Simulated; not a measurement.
Single-point calculation of GaP (charge −0.5)

The run: single-point calculation of GaP (F-43m, 2 atoms in the cell, total charge −0.5). Method and program: DFT r2SCAN, scalar-relativistic, plane waves, PAW, no spin polarisation.

The structure derives from an entry of the Crystallography Open Database. Figures and captions count atoms from 1; the log counts them from 0 in places.

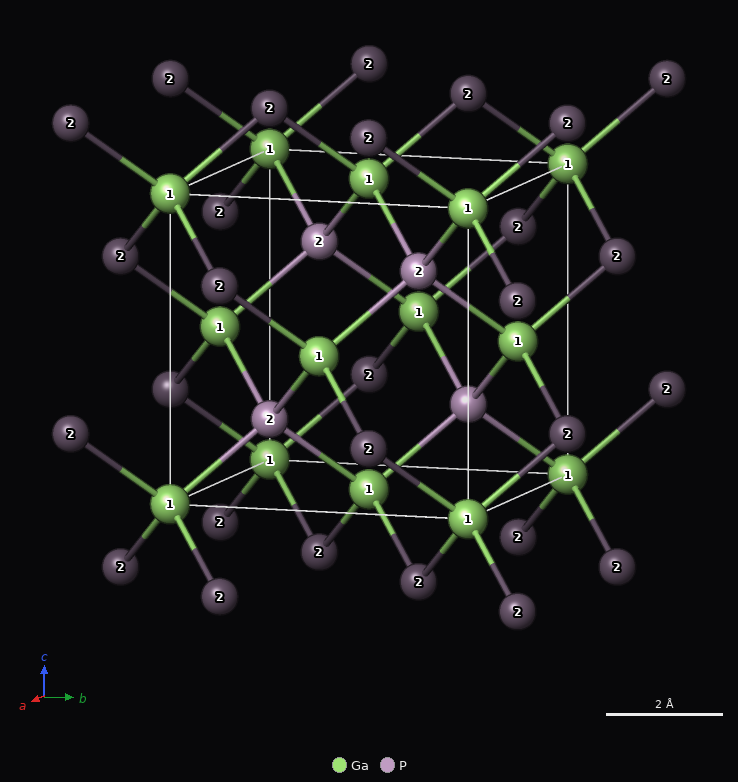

*The structure as given in the input (ball-and-stick view of the cell 4 times as large as that of the calculation, set on its symmetry axes, seen slightly off an axis; neighbours outside the cell are drawn fainter; atoms are numbered from 1 in the order of the input).*

Near neighbours in the crystal (not all of them lie inside the picture): Ga has 4 P at 2.36 Å; P has 4 Ga at 2.36 Å.

### Input
```yaml
crystal:
  lattice:
    - [0.0, 2.72525, 2.72525]
    - [2.72525, 0.0, 2.72525]
    - [2.72525, 2.72525, 0.0]
  atoms:
    - { symbol: Ga, position: [0.0, 0.0, 0.0] }
    - { symbol: P, position: [0.25, 0.25, 0.25] }
total_charge: -0.5
basis:
  ecutwfc: 500
  fft_grid_basis: typed
kpoints:
  mp_grid: { grid: [10, 10, 10] }
hamiltonian:
  xc: r2scan
scf:
  occupations: { method: gaussian, width: 0.05 }
output:
  forces: true
  stress: true
  eigenvalues: true
  bader: true
  write_density: true
  volumetric_format: npy
```

Machine: 1 thread of Intel Xeon (Granite Rapids), 64 GiB of memory available, shared host.

Launch command:
```bash
dft run input.yaml --threads 1 --pin off --max-ram 2560MiB --backend cpu --events-out ev --progress --plain --runs-dir out
```

### Log
```
Engine: dft, x86_64-unknown-linux-gnu
Pseudopotentials: kind: paw
Pseudopotential: Ga, paw, valence charge 13, recommended cutoff 500 eV (meta_gga), Ga.paw
Pseudopotential: P, paw, valence charge 5, recommended cutoff 500 eV (meta_gga), P.paw
Functional definition: r2SCAN
  parameter k0 = 0.174
  parameter k1 = 0.065
  parameter a1 = 4.9479
  exchange = r2scan_x(k0 = k0, k1 = k1, a1 = a1)
  correlation = r2scan_c
Crystal: 2 atoms, lattice volume = 40.481 Å³
Basis set: ecut = 500 eV, 965 PW (Γ), exchange–correlation on 120×120×120 points (64 copies of the dense FFT grid, shifted against one another)
Bands: 14, of which v1, the nominal top of the filled ones, is band 9 counted from 1 (8 counted from 0)
Symmetry: 24 space group operations
Space group: F-43m (ITA 216), of the structure as read, at distance tolerance 3.4e-5 Å
k-points: 47 of 1000 (time reversal used)
Non-local potential: Ga, projectors of the file, l = 0: 2, l = 1: 2, l = 2: 3, l = 3: 1
Non-local potential: P, projectors of the file, l = 0: 2, l = 1: 2, l = 2: 2
PAW form: soft (Blöchl's): semilocal exchange-correlation on the pseudo side does not see the compensation charge
PAW frozen core: Ga, regenerated for the run's functional (the file was generated under x = pbe(κ = 0.804, μ = 0.2195149727645171), c = pbe(β = 0.06672455060314922))
PAW frozen core: P, regenerated for the run's functional (the file was generated under x = pbe(κ = 0.804, μ = 0.2195149727645171), c = pbe(β = 0.06672455060314922))
PAW one-centre angular grid: Ga, 590 points (default); XC on 160 Gauss nodes
PAW one-centre angular grid: P, 302 points (default); XC on 160 Gauss nodes
Initial density: superposition of atomic densities (neutral atoms scaled as one to the charged cell's electrons: chi_scale 0, normalization atom), corrected by the library's trained network
Initial wavefunctions: pseudopotential atomic-orbital guess
Functional: x = r2scan, c = r2scan; τ floored in thin density (d = 2e-4 eV/Å³)
SCF iter   1: F=—  HF=-4546.796614 eV  |F-HF|=—  |Δ(HF+E_count)|=         —  Δρ=1.01e-1  dr2=2.65e0  dr2_τ=1.51e-2  ethr=1.77e-3  ⟨swp⟩=6.6  Hψ=4139  notcnv=0
preconditioner: auto → LDOS  [metal: Δε(μ)=0.023 eV  Ē_g=14.238 eV  σ=0.050 eV  W_gap=0.25  n_scr=14 (ndim 8)  ℏωp=25.1 eV  f_vac=0.013  D(μ)=2.03/eV (n_scr^D=14)  β→1.0]
SCF iter   2: F=—  HF=-4546.541150 eV  |F-HF|=—  |Δ(HF+E_count)|=   2.55e-1  Δρ=8.10e-2  dr2=1.10e0  dr2_τ=6.18e-3  ethr=1.77e-3  ⟨swp⟩=3.8  Hψ=2480  notcnv=0  defer=21
SCF iter   3: F=—  HF=-4545.871772 eV  |F-HF|=—  |Δ(HF+E_count)|=   6.69e-1  Δρ=9.67e-3  dr2=7.21e-2  dr2_τ=5.41e-4  ethr=1.77e-3  ⟨swp⟩=3.5  Hψ=1817  notcnv=0  defer=22
SCF iter   4: F=—  HF=-4545.858403 eV  |F-HF|=—  |Δ(HF+E_count)|=   1.34e-2  Δρ=9.08e-3  dr2=3.41e-2  dr2_τ=8.24e-5  ethr=3.90e-4  ⟨swp⟩=2.1  Hψ=1372  notcnv=0  defer=21
SCF iter   5: F=—  HF=-4545.862188 eV  |F-HF|=—  |Δ(HF+E_count)|=   3.78e-3  Δρ=2.61e-3  dr2=2.99e-3  dr2_τ=7.63e-6  ethr=1.84e-4  ⟨swp⟩=3.3  Hψ=1287  notcnv=0  defer=21
SCF iter   6: F=—  HF=-4545.861902 eV  |F-HF|=—  |Δ(HF+E_count)|=   2.85e-4  Δρ=8.43e-4  dr2=1.45e-4  dr2_τ=3.63e-7  ethr=1.62e-5  ⟨swp⟩=2.0  Hψ=1243  notcnv=0  defer=21
SCF iter   7: F=—  HF=-4545.861903 eV  |F-HF|=—  |Δ(HF+E_count)|=   1.26e-6  Δρ=1.66e-4  dr2=1.09e-5  dr2_τ=4.79e-8  ethr=7.82e-7  ⟨swp⟩=2.8  Hψ=1102  notcnv=0  defer=21
SCF iter   8: F=—  HF=-4545.861902 eV  |F-HF|=—  |Δ(HF+E_count)|=   1.18e-6  Δρ=2.55e-5  dr2=2.40e-7  dr2_τ=9.05e-9  ethr=5.89e-8  ⟨swp⟩=2.0  Hψ=832  notcnv=0  defer=21
SCF iter   9: F=-4545.861902 eV  HF=-4545.861902 eV  |F-HF|=2.22e-9  |Δ(HF+E_count)|=   1.53e-8  Δρ=3.05e-6  dr2=4.55e-9  dr2_τ=4.07e-11  ethr=5.41e-10  ⟨swp⟩=8.8  Hψ=3713  notcnv=0
SCF 1 converged in 9 iterations: F = -4545.861902 eV  dr2 = 4.55e-9
  greatest PAW one-centre occupation: 0.993 electrons in one spin orbital (limit 2), on the Ga atom at site 0 (counted from 0), in its partial waves of l = 2
```

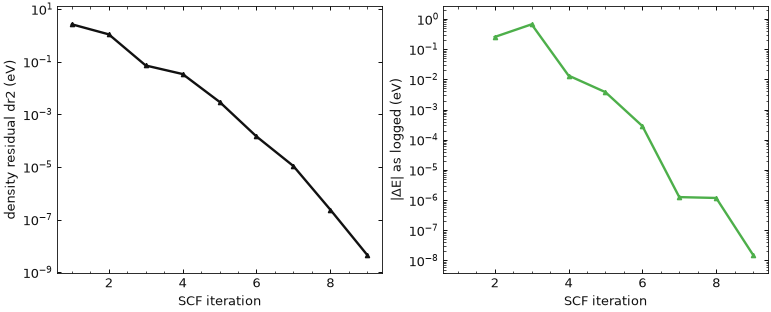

*Convergence of the self-consistent field: density residual dr2 and size of the energy change against the SCF iteration.*

The residual falls at every step.

```
SCF converged after 9 iterations
Free energy (F): -4545.861902 eV
Harris-Foulkes:  -4545.861902 eV  (|F-HF|=2.22e-9)
Internal energy: -4545.859138 eV  (E = F + TS)
E sigma→0 (E₀):  -4545.860520 eV
Entropy (-TS):   -0.002765 eV (-1.382 meV/atom)
Fermi energy:    9.447804 eV
--- Per-component energies (eV) ---
  E_band       = -64.544627
  E_kinetic    = 192.125746
  E_local      = -2200.315012  (includes V_loc(G=0)·N_el)
  E_nonlocal   = 460.907444
  E_hartree    = 1019.553343
  E_xc         = -126.042922
  E_vxc        = -132.137183  (∫ρ·V_xc dr)
  E_paw        = -2578.698839  (= ΣΔE_a)
  E_vpaw       = -430.732459  (= ΣTr[D̂ρ^β])
  E_aug_tail   = -0.000042  (compensation charges beyond the density's cutoff)
  E_vtau       = 6.501755  (kinetic-family band-sum trace: ∫τ·v_τ [+ j·A + Jᵃ·Aᵃ] dr)
  E_ewald      = -1312.644944
  E_core_change = -0.743912  (= ΣΔE_core)
  E_smearing   = -0.002765  (= −TS)
  E_closure    = 0.000000  (closes the sum)
  E_deformation_potential = -6.733231  (in the stress; not in F)
  Σ components = -4545.861902   (vs F -4545.861902, Δ=0.00e0)
--- Forces (eV/Å), atoms counted from 1 ---
  atom   1  Ga    -0.00000000    -0.00000000    -0.00000000
  atom   2  P      0.00000000     0.00000000     0.00000000
  max |Σ_I F_I| component: 2.11e-17 eV/Å
--- Stress (GPa, compression-positive) ---
       -1.453778      -0.000000      -0.000000
        0.000000      -1.453778       0.000000
       -0.000000       0.000000      -1.453778
  P = ⅓ Tr σ = -1.4538 GPa (-14.538 kbar)
--- Band table (eV; the first three rows and the last of 47) ---
  k-point 0: bands = ["-8.0948", "-8.0948", "-8.0948", "-7.9808", "-7.9808", "-6.3140", "6.7636", "6.7636", "6.7636", "9.0673", "10.8464", "10.8464", "10.8464", "16.0522"]
  k-point 1: bands = ["-8.1068", "-8.0914", "-8.0914", "-7.9809", "-7.9809", "-6.1746", "5.5759", "6.5990", "6.5990", "9.5642", "11.0983", "11.0983", "11.2426", "16.4110"]
  k-point 2: bands = ["-8.1348", "-8.0830", "-8.0830", "-7.9804", "-7.9804", "-5.7725", "3.6815", "6.2426", "6.2426", "9.4091", "11.5810", "11.5810", "12.7160", "15.9799"]
  k-point 46: bands = ["-8.2149", "-8.0479", "-8.0280", "-8.0006", "-7.9692", "-3.0831", "-0.0381", "3.0490", "3.1955", "11.0378", "11.3165", "13.9534", "13.9597", "19.0605"]
--- Bader charges: 2 sites ---
  site symbol  charge [e]  shift [e]
     0     Ga      0.6389     0.0014
     1      P     -1.1389     0.0014
  estimated error of the sums over rays = 5.0e-4 e
```

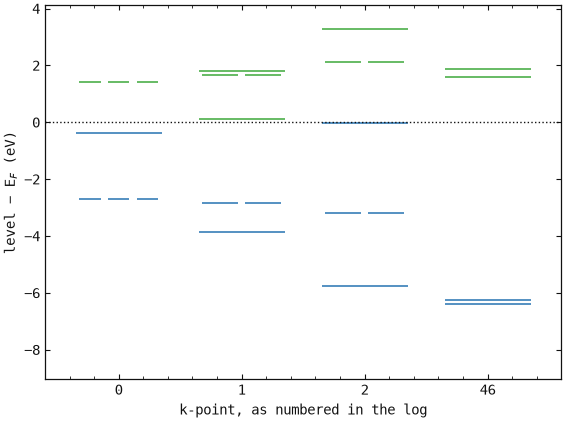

*Kohn–Sham levels near the Fermi level (dotted) at the few k-points that the log prints; levels within 0.02 eV of each other stand side by side.*

The system is metallic on the full mesh.

### Results in brief

- outcome: converged
- space group (tolerance 0.01 Å): F-43m (216)
- electrons treated: 18.500
- free energy: −4545.8619 eV
- Fermi energy: 9.448 eV
- gap on the k-point mesh: none (metallic)
- pressure: −1.45 GPa
- largest force (length of the vector): under 0.001 eV/Å
- wall time: 17 s
- peak memory: 0.48 GiB
